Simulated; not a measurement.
**GdLuAl4: geometry relaxation (part 1 of 3)**

GdLuAl4 (disordered cell, 18 atoms in the cell), computed with DFT PBE, scalar-relativistic, plane waves, PAW, spin-polarised.

The structure derives from a Materials Project entry. It belongs to a series of runs on one base structure; here: the quenched cell relaxed, volume free. Figures and captions count atoms from 1; the log counts them from 0 in places.

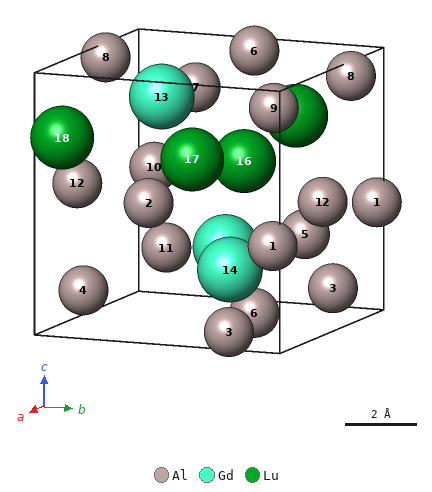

**Figure 1.** The starting structure (spheres-only view of the cell of the calculation, seen slightly off an axis; atoms are numbered from 1 in the order of the input). An atom can appear more than once, as a periodic image.

## Input file
```yaml
crystal:
  lattice:
    - [7.6030685013, 0.0, 0.0]
    - [0.0, 7.6030685013, 0.0]
    - [0.0, 0.0, 7.6030685013]
  atoms:
    - { symbol: Al, position: [0.9868672301, 0.9652893494, 0.4053961395] }
    - { symbol: Al, position: [0.8038303346, 0.3818775746, 0.4978460258] }
    - { symbol: Al, position: [0.0029927737, 0.7934435516, 0.0681646585] }
    - { symbol: Al, position: [0.7614311535, 0.0983344191, 0.1375625086] }
    - { symbol: Al, position: [0.2704243335, 0.7928498363, 0.3188834765] }
    - { symbol: Al, position: [0.350196917, 0.6204636832, 0.0199121511] }
    - { symbol: Al, position: [0.2253236742, 0.3280434198, 0.8385646398] }
    - { symbol: Al, position: [0.3168796785, 0.9999818955, 0.9448710299] }
    - { symbol: Al, position: [0.6686690487, 0.8347845184, 0.870111877] }
    - { symbol: Al, position: [0.2843060544, 0.184472169, 0.5354354328] }
    - { symbol: Al, position: [0.5021970948, 0.3261934551, 0.2733892095] }
    - { symbol: Al, position: [0.5788019574, 0.9956594606, 0.507999406] }
    - { symbol: Gd, position: [0.6369270428, 0.3648671642, 0.8746687208], spin: 7.9 }
    - { symbol: Gd, position: [0.6763884102, 0.659311739, 0.2423500102], spin: 7.9 }
    - { symbol: Gd, position: [0.0854043349, 0.3907158516, 0.210502924], spin: 7.9 }
    - { symbol: Lu, position: [0.4391858531, 0.6166593245, 0.6132198004] }
    - { symbol: Lu, position: [0.9856408919, 0.6366628519, 0.7120140549] }
    - { symbol: Lu, position: [0.9539728149, 0.0932655193, 0.7518140624] }
basis:
  ecutwfc: 420
kpoints:
  mp_grid: { grid: [1, 1, 1] }
hamiltonian:
  xc: pbe
scf:
  occupations: { method: gaussian, width: 0.05 }
  lower_state_search: "off"
output:
  forces: true
  stress: true
  eigenvalues: true
  populations: true
  hubbard: { sites: [{ species: Gd, l: f }] }
magnetization:
  spin_polarized: true
relax:
  adjacent_minimum: "off"
  f_tol: 0.05
  max_steps: 45
  cell: { stress_tol: 0.3, fix: [shape] }
```

Hardware: 8 threads of Arm Neoverse V2, 24 GiB of memory available, shared host.

Command:
```bash
dft run input.yaml --threads 8 --pin off --max-ram 14336MiB --backend cpu --events-out ev --progress --plain --runs-dir out
```

## What the program printed
```
Gd: projections on atomic orbitals take those of the free atom [Kr 4d10] 4f7 5s2 5p6 5d1 6s2, of charge +0.00 (hamiltonian.pseudopotentials.projection_atoms); the dataset's partial waves leave at most 2.5e-4 of an orbital's norm unspanned inside its sphere
Lu: projections on atomic orbitals take those of the free atom [Kr 4d10] 4f14 5s2 5p6 5d1 6s2, of charge +0.00 (hamiltonian.pseudopotentials.projection_atoms); the dataset's partial waves leave at most 5.1e-5 of an orbital's norm unspanned inside its sphere
Engine: dft, aarch64-unknown-linux-gnu
Pseudopotentials: kind: paw
Pseudopotential: Al, paw, valence charge 3, recommended cutoff 420 eV (normal), Al.paw
Pseudopotential: Gd, paw, valence charge 18, recommended cutoff 420 eV (normal), Gd.paw
Pseudopotential: Lu, paw, valence charge 25, recommended cutoff 420 eV (normal), Lu.paw
Functional definition: PBE
  parameter kappa = 0.804
  parameter beta = 0.06672455060314922
  exchange = pbe_x(kappa = kappa, mu = beta*pi^2/3)
  correlation = pbe_c(beta = beta)
Crystal: 18 atoms, lattice volume = 439.508 Å³
Basis set: ecut = 420 eV, 8601 PW (Γ), exchange–correlation on 108×108×108 points (8 copies of the dense FFT grid, shifted against one another)
Bands: 114, of which v1, the nominal top of the filled ones, is band 83 counted from 1 (82 counted from 0)
Symmetry: 1 space group operations
Space group: P1 (ITA 1), of the structure as read, at distance tolerance 7.6e-5 Å
Magnetic group: BNS 1.1 (UNI 1), of the structure as read, at distance tolerance 7.6e-5 Å
k-points: 1
Non-local potential: Al, projectors of the file, l = 0: 2, l = 1: 2, l = 2: 1
Non-local potential: Gd, projectors of the file, l = 0: 3, l = 1: 2, l = 2: 2, l = 3: 3
Non-local potential: Lu, projectors of the file, l = 0: 3, l = 1: 2, l = 2: 2, l = 3: 3
PAW form: soft (Blöchl's): semilocal exchange-correlation on the pseudo side does not see the compensation charge
PAW one-centre angular grid: Al, 110 points (default); XC on 64 Gauss nodes
PAW one-centre angular grid: Gd, 590 points (default); XC on 64 Gauss nodes
PAW one-centre angular grid: Lu, 590 points (default); XC on 64 Gauss nodes
Initial density: superposition of atomic densities (chi_scale 0.1, normalization cell)
Starting moments: Σ|m| = 23.7 μB on 3 of 18 sites
Initial wavefunctions: pseudopotential atomic-orbital guess
Functional: x = pbe(κ = 0.804, μ = 0.2195149727645171), c = pbe(β = 0.06672455060314922)
SCF iter   1: F=—  HF=-78643.114587 eV  |F-HF|=—  |Δ(HF+E_count)|=         —  Δρ=1.27e-1 (↑9.83e-2 ↓1.27e-1)  dr2=1.13e1  dr2_m=5.05e1  M=22.416 μB ∫|m|=23.648 μB  β_m=1.00  ethr=3.10e-3  ⟨swp⟩=9.5  Hψ=1233  notcnv=0
preconditioner: auto → Kerker (q_TF=auto, 2.317 Å⁻¹)  [metal: Δε(μ)=0.039 eV  Ē_g=6.199 eV  σ=0.050 eV  W_gap=0.42  n_scr=80 (ndim 8)  ℏωp=19.9 eV  f_vac=0.000  D(μ)=19.42/eV (n_scr^D=170)]
spin=Collinear: Kerker preconditioning applied to the charge; magnetization (m = ρ↑ − ρ↓) channel mixes plain (no charge-response kernel on spin).
SCF iter   2: F=—  HF=-78634.094876 eV  |F-HF|=—  |Δ(HF+E_count)|=    9.02e0  Δρ=1.24e-2 (↑1.17e-2 ↓1.24e-2)  dr2=5.71e0  dr2_m=1.37e-1  M=21.000 μB ∫|m|=21.983 μB  β_m=0.30  ethr=3.10e-3  ⟨swp⟩=4.0  Hψ=514  notcnv=0  defer=29
preconditioner: auto → Resta (q_TF=auto, 2.317 Å⁻¹)  ε∞=11.2  [insulator: Δε(μ)=0.104 eV  Ē_g=6.235 eV  σ=0.050 eV  W_gap=0.85  n_scr=80 (ndim 8)  ℏωp=19.9 eV  f_vac=0.000  D(μ)=12.15/eV (n_scr^D=80)  ε∞_Penn≈11.2]
spin=Collinear: Resta preconditioning applied to the charge; magnetization (m = ρ↑ − ρ↓) channel mixes plain (no charge-response kernel on spin).
SCF iter   3: F=—  HF=-78642.110767 eV  |F-HF|=—  |Δ(HF+E_count)|=    8.02e0  Δρ=1.76e-2 (↑8.80e-3 ↓1.76e-2)  dr2=3.86e0  dr2_m=2.52e-1  M=21.001 μB ∫|m|=22.493 μB  β_m=0.30  ethr=3.10e-3  ⟨swp⟩=4.0  Hψ=375  notcnv=0  defer=30
SCF iter   4: F=—  HF=-78645.223161 eV  |F-HF|=—  |Δ(HF+E_count)|=    3.11e0  Δρ=8.52e-3 (↑4.52e-3 ↓8.52e-3)  dr2=6.20e-1  dr2_m=1.11e-1  M=21.001 μB ∫|m|=22.361 μB  β_m=0.30  ethr=2.34e-3  ⟨swp⟩=4.0  Hψ=427  notcnv=0  defer=31
SCF iter   5: F=—  HF=-78646.943982 eV  |F-HF|=—  |Δ(HF+E_count)|=    1.72e0  Δρ=3.59e-3 (↑3.59e-3 ↓3.53e-3)  dr2=1.18e-1  dr2_m=3.77e-2  M=21.000 μB ∫|m|=22.227 μB  β_m=0.30  ethr=3.76e-4  ⟨swp⟩=3.5  Hψ=425  notcnv=0  defer=31
SCF iter   6: F=—  HF=-78647.810902 eV  |F-HF|=—  |Δ(HF+E_count)|=   8.67e-1  Δρ=2.65e-3 (↑2.31e-3 ↓2.65e-3)  dr2=5.58e-2  dr2_m=1.48e-2  M=21.000 μB ∫|m|=22.104 μB  β_m=0.30  ethr=7.16e-5  ⟨swp⟩=3.5  Hψ=514  notcnv=0  defer=31
SCF iter   7: F=—  HF=-78648.250599 eV  |F-HF|=—  |Δ(HF+E_count)|=   4.40e-1  Δρ=2.02e-3 (↑2.02e-3 ↓1.67e-3)  dr2=2.12e-2  dr2_m=1.08e-2  M=21.000 μB ∫|m|=22.110 μB  β_m=1.00  ethr=3.38e-5  ⟨swp⟩=4.0  Hψ=447  notcnv=0  defer=30
SCF iter   8: F=—  HF=-78648.450963 eV  |F-HF|=—  |Δ(HF+E_count)|=   2.00e-1  Δρ=1.14e-3 (↑1.05e-3 ↓1.14e-3)  dr2=4.00e-3  dr2_m=4.05e-3  M=21.000 μB ∫|m|=22.028 μB  β_m=0.30  ethr=1.29e-5  ⟨swp⟩=2.5  Hψ=397  notcnv=0  defer=30
SCF iter   9: F=—  HF=-78648.561545 eV  |F-HF|=—  |Δ(HF+E_count)|=   1.11e-1  Δρ=9.40e-4 (↑6.01e-4 ↓9.40e-4)  dr2=1.73e-3  dr2_m=2.26e-3  M=21.000 μB ∫|m|=22.032 μB  β_m=1.00  ethr=2.43e-6  ⟨swp⟩=3.0  Hψ=444  notcnv=0  defer=30
SCF iter  10: F=—  HF=-78648.610686 eV  |F-HF|=—  |Δ(HF+E_count)|=   4.91e-2  Δρ=4.90e-4 (↑2.52e-4 ↓4.90e-4)  dr2=2.62e-3  dr2_m=1.01e-4  M=21.000 μB ∫|m|=22.009 μB  β_m=0.30  ethr=1.05e-6  ⟨swp⟩=2.5  Hψ=387  notcnv=0  defer=30
SCF iter  11: F=—  HF=-78648.642307 eV  |F-HF|=—  |Δ(HF+E_count)|=   3.16e-2  Δρ=5.08e-4 (↑2.23e-4 ↓5.08e-4)  dr2=2.67e-3  dr2_m=1.14e-4  M=21.000 μB ∫|m|=22.011 μB  β_m=0.30  ethr=1.05e-6  ⟨swp⟩=2.0  Hψ=345  notcnv=0  defer=30
Mixer restart at iter 11: flushing history
spin-set hold released at iteration 11 (site moments contracting): the magnetisation degrees of freedom join the quasi-Newton model from the next iteration; the mixer history was flushed
SCF iter  12: F=—  HF=-78648.658138 eV  |F-HF|=—  |Δ(HF+E_count)|=   1.58e-2  Δρ=2.03e-4 (↑1.29e-4 ↓2.03e-4)  dr2=4.13e-4  dr2_m=3.40e-5  M=21.000 μB ∫|m|=22.001 μB  β_m=0.64  ethr=1.05e-6  ⟨swp⟩=2.0  Hψ=375  notcnv=0  defer=30
SCF iter  13: F=—  HF=-78648.682449 eV  |F-HF|=—  |Δ(HF+E_count)|=   2.43e-2  Δρ=2.23e-3 (↑5.54e-4 ↓2.23e-3)  dr2=4.75e-2  dr2_m=2.98e-3  M=21.000 μB ∫|m|=22.035 μB  β_m=0.44  ethr=2.50e-7  ⟨swp⟩=3.5  Hψ=569  notcnv=0  defer=30
SCF iter  14: F=—  HF=-78648.674199 eV  |F-HF|=—  |Δ(HF+E_count)|=   8.25e-3  Δρ=2.92e-4 (↑7.15e-5 ↓2.92e-4)  dr2=6.30e-4  dr2_m=6.28e-5  M=21.000 μB ∫|m|=22.004 μB  β_m=0.56  ethr=2.50e-7  ⟨swp⟩=3.5  Hψ=481  notcnv=0  defer=30
SCF iter  15: F=—  HF=-78648.674125 eV  |F-HF|=—  |Δ(HF+E_count)|=   7.43e-5  Δρ=5.34e-5 (↑2.05e-5 ↓5.34e-5)  dr2=2.89e-5  dr2_m=2.79e-6  M=21.000 μB ∫|m|=21.996 μB  β_m=0.60  ethr=2.50e-7  ⟨swp⟩=2.0  Hψ=357  notcnv=0  defer=30
SCF iter  16: F=—  HF=-78648.674136 eV  |F-HF|=—  |Δ(HF+E_count)|=   1.15e-5  Δρ=6.53e-5 (↑3.18e-5 ↓6.53e-5)  dr2=4.87e-5  dr2_m=2.52e-6  M=21.000 μB ∫|m|=21.996 μB  β_m=0.49  ethr=1.75e-8  ⟨swp⟩=2.5  Hψ=372  notcnv=0  defer=30
SCF iter  17: F=—  HF=-78648.674129 eV  |F-HF|=—  |Δ(HF+E_count)|=   7.12e-6  Δρ=2.66e-5 (↑1.04e-5 ↓2.66e-5)  dr2=5.27e-6  dr2_m=9.18e-7  M=21.000 μB ∫|m|=21.994 μB  β_m=0.70  ethr=1.75e-8  ⟨swp⟩=2.0  Hψ=355  notcnv=0  defer=30
SCF iter  18: F=—  HF=-78648.674131 eV  |F-HF|=—  |Δ(HF+E_count)|=   2.39e-6  Δρ=2.51e-5 (↑9.41e-6 ↓2.51e-5)  dr2=6.15e-6  dr2_m=4.22e-7  M=21.000 μB ∫|m|=21.992 μB  β_m=0.70  ethr=3.19e-9  ⟨swp⟩=2.5  Hψ=364  notcnv=0  defer=30
SCF iter  19: F=—  HF=-78648.674130 eV  |F-HF|=—  |Δ(HF+E_count)|=   8.95e-7  Δρ=6.33e-6 (↑3.33e-6 ↓6.33e-6)  dr2=3.20e-7  dr2_m=4.60e-8  M=21.000 μB ∫|m|=21.992 μB  β_m=0.69  ethr=3.19e-9  ⟨swp⟩=2.0  Hψ=353  notcnv=0  defer=30
SCF iter  20: F=—  HF=-78648.674131 eV  |F-HF|=—  |Δ(HF+E_count)|=   1.34e-7  Δρ=4.82e-6 (↑2.68e-6 ↓4.82e-6)  dr2=2.30e-7  dr2_m=1.98e-8  M=21.000 μB ∫|m|=21.991 μB  β_m=0.55  ethr=1.94e-10  ⟨swp⟩=3.0  Hψ=477  notcnv=0  defer=30
SCF iter  21: F=-78648.674131 eV  HF=-78648.674131 eV  |F-HF|=2.05e-8  |Δ(HF+E_count)|=   2.87e-8  Δρ=1.47e-6 (↑1.42e-6 ↓1.47e-6)  dr2=1.02e-8  dr2_m=6.86e-9  M=21.000 μB ∫|m|=21.991 μB  ethr=6.06e-11  ⟨swp⟩=17.0  Hψ=1799  notcnv=0
SCF 1 converged in 21 iterations: F = -78648.674131 eV  dr2 = 1.02e-8
  greatest PAW one-centre occupation: 0.999 electrons in one spin orbital (limit 2), on the Gd atom at site 12 (counted from 0), in its partial waves of l = 0
relax step   1: F+E_penalty+E_count = -78648.67413061 eV  Δ(F+E_penalty+E_count) = +0.000e0 eV  max|allowed force component| = 8.197e-1 eV/Å  Δτ_max = 0.0000 Å  P = -3.278 GPa  Ω = 439.508 Å³  fix = [alpha, beta, gamma, b/a, c/a]  reactions: b/a -0.976, c/a +0.558 GPa; alpha +0.575, beta +1.020, gamma +0.674 GPa/rad  (21 SCF iters, dr2 threshold 1.00e-7 eV, accepted)
Crystal: 18 atoms, lattice volume = 408.748 Å³
Basis set: ecut = 420 eV, 8025 PW (Γ), exchange–correlation on 108×108×108 points (8 copies of the dense FFT grid, shifted against one another)
Initial density: handed on by an earlier stage of this run
Starting moments: Σ|m| = 23.7 μB on 3 of 18 sites; this step starts from the density that it was given
Initial wavefunctions: those handed on with the density
iter 1 solved again at ethr=4.83e-4 eV; its pass at ethr=3.10e-3 eV (dr2=7.96e-1 eV) is discarded
SCF iter   1: F=—  HF=-78647.528054 eV  |F-HF|=—  |Δ(HF+E_count)|=         —  Δρ=4.45e-2 (↑3.67e-2 ↓4.45e-2)  dr2=8.00e-1  dr2_m=6.12e0  M=21.000 μB ∫|m|=22.191 μB  β_m=0.30  ethr=4.83e-4  ⟨swp⟩=2.5  Hψ=1685  notcnv=0
preconditioner: auto → Resta (q_TF=auto, 2.345 Å⁻¹)  ε∞=10.1  [insulator: Δε(μ)=0.335 eV  Ē_g=6.835 eV  σ=0.050 eV  W_gap=1.00  n_scr=80 (ndim 8)  ℏωp=20.6 eV  f_vac=0.000  D(μ)=0.00/eV (n_scr^D=0)  ε∞_Penn≈10.1]
spin=Collinear: Resta preconditioning applied to the charge; magnetization (m = ρ↑ − ρ↓) channel mixes plain (no charge-response kernel on spin).
SCF iter   2: F=—  HF=-78648.550152 eV  |F-HF|=—  |Δ(HF+E_count)|=    1.02e0  Δρ=3.15e-2 (↑2.71e-2 ↓3.15e-2)  dr2=2.69e-1  dr2_m=3.20e0  M=21.000 μB ∫|m|=22.107 μB  β_m=0.65  ethr=4.83e-4  ⟨swp⟩=5.0  Hψ=560  notcnv=0
SCF iter   3: F=—  HF=-78649.942988 eV  |F-HF|=—  |Δ(HF+E_count)|=    1.39e0  Δρ=6.77e-3 (↑4.64e-3 ↓6.77e-3)  dr2=5.83e-1  dr2_m=2.92e-2  M=21.000 μB ∫|m|=22.154 μB  β_m=0.51  ethr=1.63e-4  ⟨swp⟩=7.0  Hψ=588  notcnv=0  defer=15
SCF iter   4: F=—  HF=-78649.729084 eV  |F-HF|=—  |Δ(HF+E_count)|=   2.14e-1  Δρ=7.80e-4 (↑7.80e-4 ↓4.56e-4)  dr2=3.54e-3  dr2_m=7.88e-4  M=21.000 μB ∫|m|=22.045 μB  β_m=0.66  ethr=1.63e-4  ⟨swp⟩=5.0  Hψ=588  notcnv=0  defer=15
SCF iter   5: F=—  HF=-78649.728206 eV  |F-HF|=—  |Δ(HF+E_count)|=   8.78e-4  Δρ=3.40e-4 (↑1.79e-4 ↓3.40e-4)  dr2=8.69e-4  dr2_m=9.75e-5  M=21.000 μB ∫|m|=22.030 μB  β_m=0.66  ethr=2.15e-6  ⟨swp⟩=2.5  Hψ=491  notcnv=0  defer=15
SCF iter   6: F=—  HF=-78649.728204 eV  |F-HF|=—  |Δ(HF+E_count)|=   2.54e-6  Δρ=1.85e-4 (↑1.31e-4 ↓1.85e-4)  dr2=3.90e-4  dr2_m=1.40e-5  M=21.000 μB ∫|m|=22.032 μB  β_m=0.52  ethr=5.27e-7  ⟨swp⟩=3.0  Hψ=421  notcnv=0  defer=15
SCF iter   7: F=—  HF=-78649.727977 eV  |F-HF|=—  |Δ(HF+E_count)|=   2.27e-4  Δρ=6.15e-5 (↑5.67e-5 ↓6.15e-5)  dr2=6.17e-5  dr2_m=2.74e-6  M=21.000 μB ∫|m|=22.032 μB  β_m=0.61  ethr=2.36e-7  ⟨swp⟩=3.0  Hψ=426  notcnv=0  defer=15
SCF iter   8: F=—  HF=-78649.727982 eV  |F-HF|=—  |Δ(HF+E_count)|=   5.53e-6  Δρ=5.19e-5 (↑3.03e-5 ↓5.19e-5)  dr2=3.24e-5  dr2_m=1.67e-6  M=21.000 μB ∫|m|=22.031 μB  β_m=0.57  ethr=3.74e-8  ⟨swp⟩=2.0  Hψ=363  notcnv=0  defer=15
SCF iter   9: F=—  HF=-78649.727981 eV  |F-HF|=—  |Δ(HF+E_count)|=   1.60e-6  Δρ=3.05e-5 (↑1.88e-5 ↓3.05e-5)  dr2=1.12e-5  dr2_m=6.62e-7  M=21.000 μB ∫|m|=22.031 μB  β_m=0.55  ethr=1.97e-8  ⟨swp⟩=2.0  Hψ=356  notcnv=0  defer=15
SCF iter  10: F=-78649.727980 eV  HF=-78649.727981 eV  |F-HF|=7.65e-7  |Δ(HF+E_count)|=   7.12e-8  Δρ=1.18e-5 (↑8.43e-6 ↓1.18e-5)  dr2=1.73e-6  dr2_m=1.33e-7  M=21.000 μB ∫|m|=22.031 μB  ethr=1.09e-9  ⟨swp⟩=13.0  Hψ=1695  notcnv=0
SCF 2 converged in 10 iterations: F = -78649.727980 eV  dr2 = 1.73e-6
  greatest PAW one-centre occupation: 1.000 electrons in one spin orbital (limit 2), on the Gd atom at site 12 (counted from 0), in its partial waves of l = 0
```

Run time: the PBE cell relaxation behind this (18 atoms in its input) took 20 s (wall time) on 8 threads of Arm Neoverse V2. The machine was shared, so the time is rough. The program was a development build.
